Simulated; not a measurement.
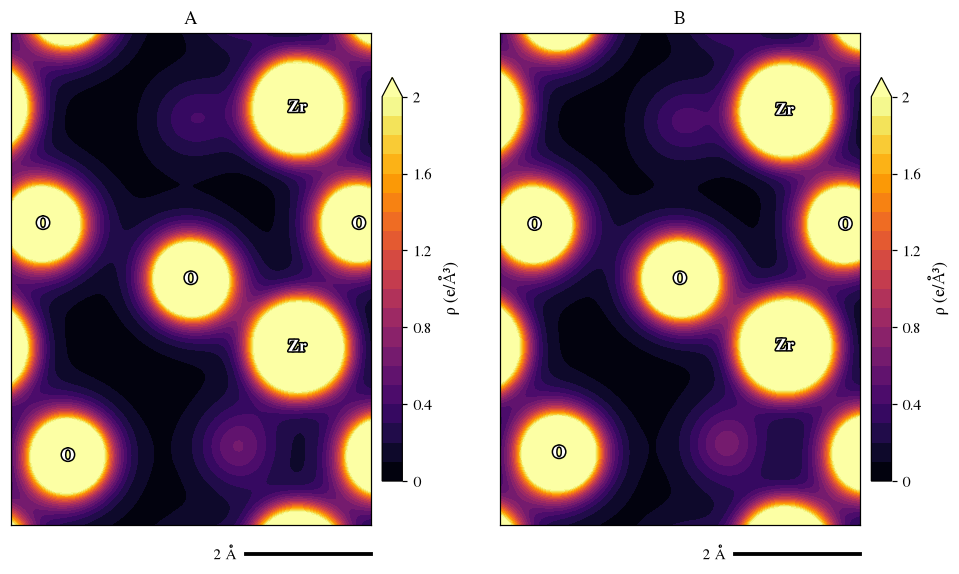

ZrO₂. The valence electron density of two cells that differ in size, on the (101̄) plane of each (indices in the axes of the calculation cell), at one length scale and on one colour scale: A has 11.0 Å³ an atom and B 10.4.

Computed with an electronic-structure code, DFT LDA, scalar-relativistic, plane waves, PAW.

The density is the valence pseudo-density of a PAW calculation; it isn't the true density close to the nuclei.

What changes from the larger cell to the smaller?

From the larger cell to the smaller, Zr–O goes from 2.04 to 2.01 Å, and the density at its midpoint from 0.79 to 0.85 e/Å³; the pressure goes from −0.3 to 14 GPa; the Kohn–Sham gap goes from 3.9 eV to 4.1 eV.

PAW datasets: the set soft_1.

Time and hardware: of two timed runs behind this (LDA single point; inputs of 12 atoms), the shorter needed 6.1 s of wall time and the longer 6.6 s, on 4 threads of AMD EPYC 9R45 (Zen 5). The hosts were shared, and the program was a development build.
